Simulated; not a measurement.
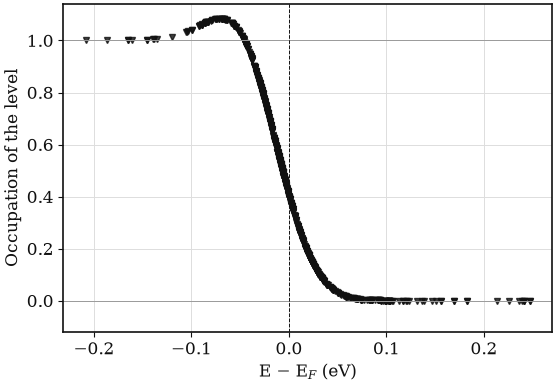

Occupations of the one-electron levels of the k mesh against their energy, from a run on EuCd₂Sb₂, space group P-3m1, 10 atoms in the cell, with the program.

Q: Which smearing scheme was used (Fermi-Dirac, Gaussian, Methfessel-Paxton or cold), and about what width?

A: cold (Marzari-Vanderbilt) smearing with a width of 0.05 eV. The occupations overshoot 1 below the Fermi level (up to 1.08) but never turn negative, and they are not symmetric about it.

The run behind this (10 atoms in its input) took 5.3 min of wall time on one thread of Arm Neoverse V1. The host was shared, and the program was a development build.
